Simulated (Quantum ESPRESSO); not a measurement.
# The Cu K absorption edge of CuAu

CuAu (space group P4/mmm, No. 123), a = 2.811 Å and c = 3.685 Å. The nearest neighbours of the Cu atom in question are eight Au at 2.71 Å and four Cu at 2.81 Å. Quantum ESPRESSO's XSpectra gave the spectrum, with PBE and dipole transitions into the empty bands. One of the 16 atoms of the repeated cell carries a core hole, and the excited electron sits in the lowest empty state. The lines are broadened by a Lorentzian of 0.78 eV half width that widens to 1.75 eV at 25 eV.

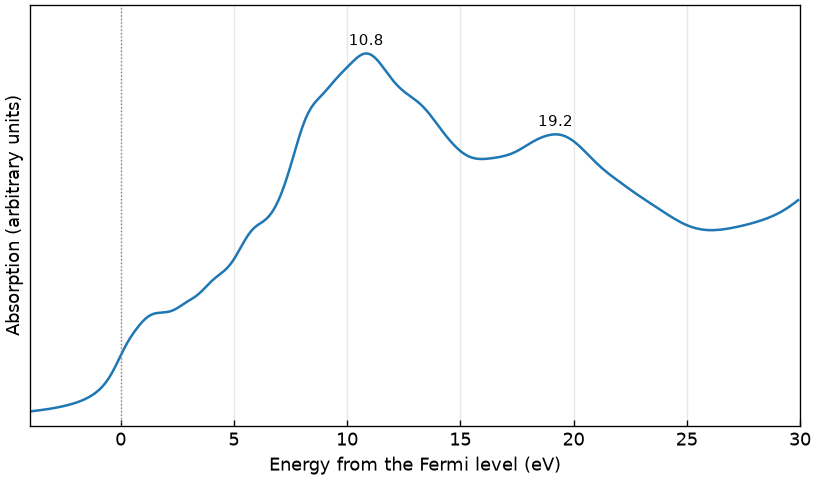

A K edge shows transitions from the 1s level into empty p states on the absorbing atom. The curve peaks 10.8 eV above the Fermi level; a further maximum stands at 19.2 eV (78 % of its height). Half of the greatest height is reached at 5.5 eV. Only 6.7 Å part a hole from its images, so a larger cell could change the shape somewhat.

Values given without a source come from calculations.

Measured cost of the runs behind these results (PBE, CuAu, cutoff 60 Ry), all on 4 MPI ranks of Arm Neoverse V1, shared host:

| program | run | atoms | k-mesh | core hole | wall time |
| --- | --- | --- | --- | --- | --- |
| Quantum ESPRESSO's pw.x | SCF | 2 | 9×9×7 | – | 10 s |
| Quantum ESPRESSO's pw.x | SCF | 16 | 5×5×5 | XCH | 5.4 min |
| Quantum ESPRESSO's xspectra.x | absorption spectrum | 16 | 5×5×5 | XCH | 13 min |

Each time is that of one step. Some steps read the files of earlier runs, which need not all be listed here.

[This study's Quantum ESPRESSO runs used version 7.5.]
